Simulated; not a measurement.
## Molecular dynamics of SnHBr$_{2}$ (part 1 of 2)

SnHBr$_{2}$, multiplicity 2, SMILES [Br][SnH][Br], computed with UKS r2SCAN-d3bj/def2-SVP.

The geometry comes from this level: PBE0-D4/def2-TZVP. Figures and captions count atoms from 1; the log counts them from 0 in places.

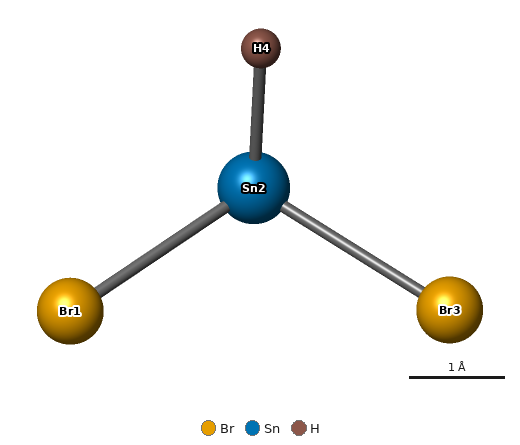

The starting structure (ball-and-stick view, seen on its broad side; atoms are numbered from 1 in the order of the input). Sticks mark near contacts.

Input file:
```yaml
crystal:
  periodic: [false, false, false]
  atoms:
    - {symbol: Br, position_ang: [-2.221822, 0.108350, -0.219264]}
    - {symbol: Sn, position_ang: [0.231155, -0.032138, -0.619278]}
    - {symbol: Br, position_ang: [1.155964, -1.656484, 1.024824]}
    - {symbol: H, position_ang: [0.890103, 1.519972, -0.206582]}
basis:
  gaussian: {orbitals: def2-SVP}
magnetization: {spin_polarized: true, initial_magnetization: 1}
hamiltonian: {xc: {name: r2SCAN}, dispersion: d3bj}
md: {timestep: 1 fs, n_steps: 30, ensemble: nvt_langevin, temperature: 500, initial_velocities: maxwell_boltzmann, friction: 0.01, seed: 182}
```

Run on 4 threads of Arm Neoverse V1, 23 GiB of memory available, shared host.

Launch command:
```bash
dft run in.yaml --threads 4 --pin off --events-out ev --progress --plain --max-ram 10444MiB
```

What the program printed:
```
Warning: the engine holds no damping parameters fitted to this dispersion correction and functional, so the run takes those fitted to r2scan beside the three-body term, which d3bj leaves out (hamiltonian.dispersion, under Limitations)
Functional definition: r2SCAN
  name "r2SCAN"
  cite "Furness, Kaplan, Ning, Perdew & Sun, J. Phys. Chem. Lett. 11, 8208 (2020) doi:10.1021/acs.jpclett.0c02405"
  cite "Furness, Kaplan, Ning, Perdew & Sun, J. Phys. Chem. Lett. 11, 9248 (2020) doi:10.1021/acs.jpclett.0c03077"
  parent r2scan
  parameter k0 = 0.174
  parameter k1 = 0.065
  parameter a1 = 4.9479
  exchange = r2scan_x(k0 = k0, k1 = k1, a1 = a1)
  correlation = r2scan_c
1039 factors; their error is unknown
mean field evaluation 1: about -145926.4075 eV, gradient 9.6e0 eV
mean field evaluation 2: about -145925.8400 eV, gradient 1.3e1 eV
mean field evaluation 4: about -145927.0263 eV, gradient 5.9e-1 eV
mean field evaluation 8: about -145926.9222 eV, gradient 2.3e-2 eV
mean field evaluation 16: about -145926.9222 eV, gradient 7.4e-5 eV
mean field -145926.92219570 eV, -5362.7154778716 hartree, gradient 5.4e-5 eV, S^2 0.754872; 0 other end points of the search recorded, 0 dependent functions left out
the calculation of the forces begins
reference -145926.92220616 eV, -5362.7154782558 hartree; 47, 46 occupied and 48, 49 virtual orbitals, 1039 factors
md step     0: t =     0.00 fs  T =   375.0 K  F+E_penalty+E_count = -145926.95463391 eV  E_kin = 0.193890 eV  (31 SCF iters)
these checks for a lower state are left out or cut short: starts, cluster_reference, orbital_swaps, neighbouring_geometries, increment
1039 factors; their error is unknown
mean field -145926.91136570 eV, -5362.7150798763 hartree, gradient 6.3e-5 eV, S^2 0.754481; 0 other end points of the search recorded, 0 dependent functions left out
the calculation of the forces begins
reference -145926.91137617 eV, -5362.7150802611 hartree; 47, 46 occupied and 48, 49 virtual orbitals, 1039 factors
md step     1: t =     1.00 fs  T =   354.4 K  F+E_penalty+E_count = -145926.94381488 eV  E_kin = 0.183245 eV  (31 SCF iters)
[... from here on the SCF iterations and repeated set-up lines of each step are left out, up to the last step ...]
md step     2: t =     2.00 fs  T =   284.7 K  F+E_penalty+E_count = -145926.92513904 eV  E_kin = 0.147187 eV  (31 SCF iters)
md step     3: t =     3.00 fs  T =   270.0 K  F+E_penalty+E_count = -145926.91152083 eV  E_kin = 0.139586 eV  (30 SCF iters)
md step     4: t =     4.00 fs  T =   263.1 K  F+E_penalty+E_count = -145926.90844860 eV  E_kin = 0.136049 eV  (29 SCF iters)
md step     5: t =     5.00 fs  T =   244.0 K  F+E_penalty+E_count = -145926.91549424 eV  E_kin = 0.126154 eV  (30 SCF iters)
md step     6: t =     6.00 fs  T =   265.2 K  F+E_penalty+E_count = -145926.92560565 eV  E_kin = 0.137144 eV  (30 SCF iters)
md step     7: t =     7.00 fs  T =   281.8 K  F+E_penalty+E_count = -145926.93290922 eV  E_kin = 0.145697 eV  (31 SCF iters)
md step     8: t =     8.00 fs  T =   316.5 K  F+E_penalty+E_count = -145926.93528071 eV  E_kin = 0.163636 eV  (31 SCF iters)
md step     9: t =     9.00 fs  T =   321.9 K  F+E_penalty+E_count = -145926.92870714 eV  E_kin = 0.166422 eV  (32 SCF iters)
md step    10: t =    10.00 fs  T =   272.3 K  F+E_penalty+E_count = -145926.91406098 eV  E_kin = 0.140799 eV  (32 SCF iters)
md step    11: t =    11.00 fs  T =   252.0 K  F+E_penalty+E_count = -145926.89623236 eV  E_kin = 0.130298 eV  (32 SCF iters)
md step    12: t =    12.00 fs  T =   226.8 K  F+E_penalty+E_count = -145926.87940074 eV  E_kin = 0.117261 eV  (32 SCF iters)
md step    13: t =    13.00 fs  T =   234.1 K  F+E_penalty+E_count = -145926.86955758 eV  E_kin = 0.121065 eV  (33 SCF iters)
md step    14: t =    14.00 fs  T =   267.8 K  F+E_penalty+E_count = -145926.86749530 eV  E_kin = 0.138454 eV  (28 SCF iters)
md step    15: t =    15.00 fs  T =   219.7 K  F+E_penalty+E_count = -145926.87202968 eV  E_kin = 0.113603 eV  (32 SCF iters)
md step    16: t =    16.00 fs  T =   233.9 K  F+E_penalty+E_count = -145926.88277062 eV  E_kin = 0.120959 eV  (33 SCF iters)
md step    17: t =    17.00 fs  T =   207.8 K  F+E_penalty+E_count = -145926.89464562 eV  E_kin = 0.107441 eV  (32 SCF iters)
md step    18: t =    18.00 fs  T =   212.1 K  F+E_penalty+E_count = -145926.90536664 eV  E_kin = 0.109665 eV  (32 SCF iters)
md step    19: t =    19.00 fs  T =   244.6 K  F+E_penalty+E_count = -145926.91275501 eV  E_kin = 0.126491 eV  (31 SCF iters)
md step    20: t =    20.00 fs  T =   243.8 K  F+E_penalty+E_count = -145926.91014571 eV  E_kin = 0.126079 eV  (31 SCF iters)
md step    21: t =    21.00 fs  T =   223.5 K  F+E_penalty+E_count = -145926.89533629 eV  E_kin = 0.115584 eV  (31 SCF iters)
md step    22: t =    22.00 fs  T =   189.9 K  F+E_penalty+E_count = -145926.87285964 eV  E_kin = 0.098176 eV  (32 SCF iters)
md step    23: t =    23.00 fs  T =   124.8 K  F+E_penalty+E_count = -145926.85290764 eV  E_kin = 0.064548 eV  (31 SCF iters)
md step    24: t =    24.00 fs  T =   144.4 K  F+E_penalty+E_count = -145926.84653366 eV  E_kin = 0.074663 eV  (32 SCF iters)
md step    25: t =    25.00 fs  T =   162.1 K  F+E_penalty+E_count = -145926.85551028 eV  E_kin = 0.083824 eV  (31 SCF iters)
md step    26: t =    26.00 fs  T =   229.6 K  F+E_penalty+E_count = -145926.87364393 eV  E_kin = 0.118697 eV  (31 SCF iters)
md step    27: t =    27.00 fs  T =   283.0 K  F+E_penalty+E_count = -145926.89366472 eV  E_kin = 0.146316 eV  (31 SCF iters)
md step    28: t =    28.00 fs  T =   335.1 K  F+E_penalty+E_count = -145926.90746912 eV  E_kin = 0.173237 eV  (31 SCF iters)
md step    29: t =    29.00 fs  T =   342.4 K  F+E_penalty+E_count = -145926.90967297 eV  E_kin = 0.177047 eV  (32 SCF iters)
these checks for a lower state are left out or cut short: starts, cluster_reference, orbital_swaps, neighbouring_geometries, increment
1039 factors; their error is unknown
mean field -145926.86881894 eV, -5362.7135163119 hartree, gradient 8.3e-5 eV, S^2 0.756290; 0 other end points of the search recorded, 0 dependent functions left out
the calculation of the forces begins
reference -145926.86882944 eV, -5362.7135166978 hartree; 47, 46 occupied and 48, 49 virtual orbitals, 1039 factors
1039 factors; their error is unknown
mean field evaluation 192: about -145926.2793 eV, gradient 1.0e1 eV
mean field -145926.86881894 eV, -5362.7135163119 hartree, gradient 8.3e-5 eV, S^2 0.756290; 1 other end points of the search recorded, 0 dependent functions left out
the calculation of the forces begins
reference -145926.86882944 eV, -5362.7135166978 hartree; 47, 46 occupied and 48, 49 virtual orbitals, 1039 factors
md step    30: t =    30.00 fs  T =   305.8 K  F+E_penalty+E_count = -145926.90116011 eV  E_kin = 0.158121 eV  (32 SCF iters)
```

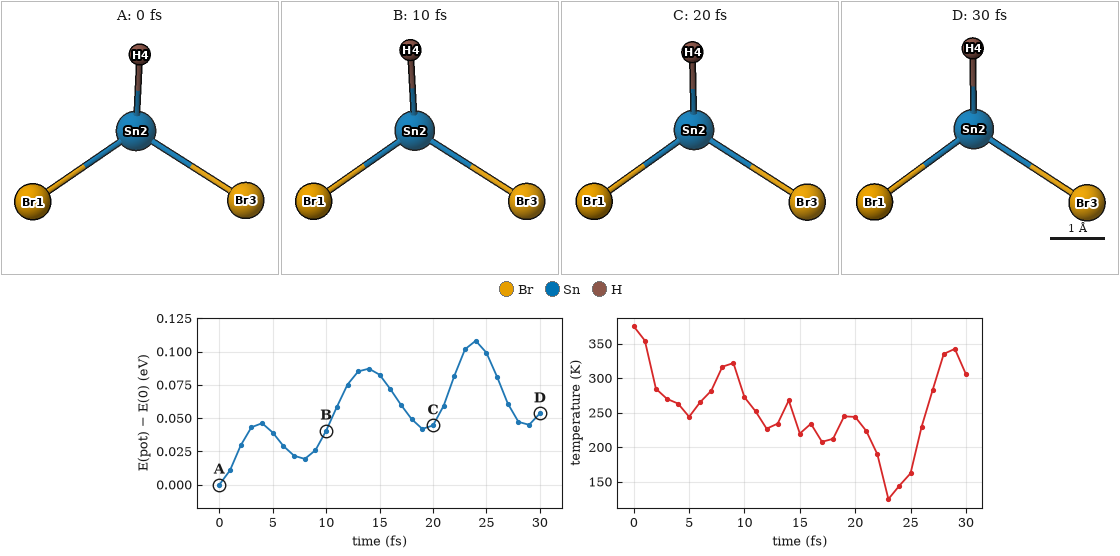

Frames of the molecular dynamics (ball-and-stick, seen on its broad side) above the curves, on which the letters mark them. The trajectory kept here has 31 frames over 30 fs. The temperature starts at 375 K, ranges from 125 to 375 K and averages 231 K over the second half. The potential energy ends 0.053 eV above its first value. After an unweighted best fit of the last frame on the first, the root-mean-square displacement is 0.08 Å.

```
Total energy: -145926.90117062 eV, -5362.7147052139 hartree
Atom 0 at    -2.199206     0.120737    -0.188964 Å, force    -0.711569     0.068362     0.114955 eV/Å
Atom 1 at     0.211872     0.014300    -0.653986 Å, force     0.994033    -0.101117     0.280438 eV/Å
Atom 2 at     1.149816    -1.635496     1.109895 Å, force    -0.162665     0.458173    -0.410959 eV/Å
Atom 3 at     0.847790     1.669104    -0.362597 Å, force    -0.119799    -0.425418     0.015566 eV/Å
Dipole moment:     0.166529     0.276859    -0.413713 e Å
```

Trajectory as extended XYZ (Å, eV, eV/Å), 31 frames, from step=0 to step=30:
```
4
Properties=species:S:1:pos:R:3:forces:R:3 step=0 time_fs=0.0 energy=-145926.95463 temperature=375.0
Br   -2.2218    0.1084   -0.2193   -0.3412   0.0341   0.0632
Sn    0.2312   -0.0321   -0.6193    0.1588   0.0483  -0.3625
Br    1.1560   -1.6565    1.0248    0.1354  -0.2149   0.2388
H     0.8901    1.5200   -0.2066    0.0470   0.1326   0.0605
4
Properties=species:S:1:pos:R:3:forces:R:3 step=1 time_fs=1.0 energy=-145926.94382 temperature=354.4
Br   -2.2197    0.1085   -0.2184   -0.3759   0.0329   0.0671
Sn    0.2295   -0.0314   -0.6213    0.0509  -0.3419  -0.4313
Br    1.1564   -1.6575    1.0271    0.1200  -0.1617   0.2024
H     0.8615    1.5042   -0.2344    0.2050   0.4707   0.1619
4
Properties=species:S:1:pos:R:3:forces:R:3 step=2 time_fs=2.0 energy=-145926.92514 temperature=284.7
Br   -2.2174    0.1087   -0.2176   -0.4148   0.0294   0.0710
Sn    0.2279   -0.0303   -0.6232   -0.0336  -0.6941  -0.4845
Br    1.1571   -1.6582    1.0291    0.1052  -0.1125   0.1679
H     0.8335    1.4937   -0.2569    0.3432   0.7772   0.2456
4
Properties=species:S:1:pos:R:3:forces:R:3 step=3 time_fs=3.0 energy=-145926.91152 temperature=270.0
Br   -2.2147    0.1091   -0.2168   -0.4608   0.0252   0.0763
Sn    0.2263   -0.0292   -0.6251   -0.0456  -0.8936  -0.4985
Br    1.1580   -1.6588    1.0312    0.0903  -0.0680   0.1354
H     0.8113    1.4935   -0.2737    0.4162   0.9364   0.2869
4
Properties=species:S:1:pos:R:3:forces:R:3 step=4 time_fs=4.0 energy=-145926.90845 temperature=263.1
Br   -2.2121    0.1097   -0.2162   -0.5125   0.0210   0.0829
Sn    0.2246   -0.0281   -0.6270    0.0127  -0.9312  -0.4749
Br    1.1588   -1.6592    1.0337    0.0749  -0.0267   0.1035
H     0.7941    1.5026   -0.2857    0.4249   0.9370   0.2884
4
Properties=species:S:1:pos:R:3:forces:R:3 step=5 time_fs=5.0 energy=-145926.91549 temperature=244.0
Br   -2.2097    0.1102   -0.2156   -0.5637   0.0173   0.0902
Sn    0.2228   -0.0268   -0.6286    0.1259  -0.8185  -0.4206
Br    1.1597   -1.6592    1.0364    0.0597   0.0092   0.0739
H     0.7830    1.5198   -0.2926    0.3782   0.7920   0.2566
4
Properties=species:S:1:pos:R:3:forces:R:3 step=6 time_fs=6.0 energy=-145926.92561 temperature=265.2
Br   -2.2076    0.1106   -0.2151   -0.6148   0.0146   0.0985
Sn    0.2207   -0.0256   -0.6302    0.2688  -0.6201  -0.3511
Br    1.1607   -1.6593    1.0389    0.0441   0.0426   0.0454
H     0.7763    1.5423   -0.2980    0.3018   0.5629   0.2072
4
Properties=species:S:1:pos:R:3:forces:R:3 step=7 time_fs=7.0 energy=-145926.93291 temperature=281.8
Br   -2.2060    0.1109   -0.2147   -0.6624   0.0119   0.1069
Sn    0.2185   -0.0246   -0.6321    0.4189  -0.3891  -0.2759
Br    1.1616   -1.6597    1.0415    0.0275   0.0766   0.0160
H     0.7710    1.5686   -0.3036    0.2160   0.3005   0.1530
```

The run behind this (4 atoms in its input) took 1.9 min on 4 threads of Arm Neoverse V1. The machine was shared with other jobs. The program was a development build.
